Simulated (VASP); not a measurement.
# ZrS₂: electron bands

ZrS₂ (space group P3̄m1, No. 164), with a = 3.661 Å and c = 5.827 Å. The plot shows bands calculated in VASP with the TB-mBJ functional and spin–orbit coupling (a plane-wave cutoff of 350 eV and 6 × 6 × 4 k-points). Dots are the computed points. Zero is the top of the valence band.

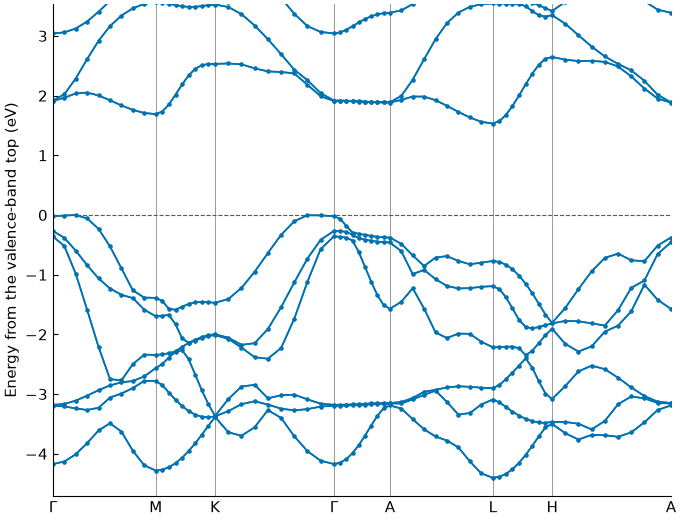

Along this path the valence-band top lies between Γ and M (about 22 % of the way from Γ) and the conduction-band bottom at L. The gap between them is 1.53 eV and indirect; the smallest vertical gap is 1.93 eV, at Γ. Another maximum, between Γ and K (about 22 % of the way from Γ), lies only 4 meV lower. The top valence bands (6 of them) reach down to −4.4 eV.

```
point  highest filled (eV)  lowest empty (eV)  difference (eV)
    Γ                −0.02               1.91             1.93
    M                −1.39               1.69             3.08
    K                −1.47               2.53             4.00
    A                −0.38               1.88             2.26
    L                −0.77               1.53             2.30
    H                −1.81               2.65             4.46
```

Cost of the run (VASP, SCF and bands, TB-mBJ, spin-orbit, ZrS2, 3 atoms, k-mesh 6×6×4, cutoff 350 eV): 56 s of wall time on 4 MPI ranks of Intel Xeon 6975P-C (Granite Rapids), shared host.
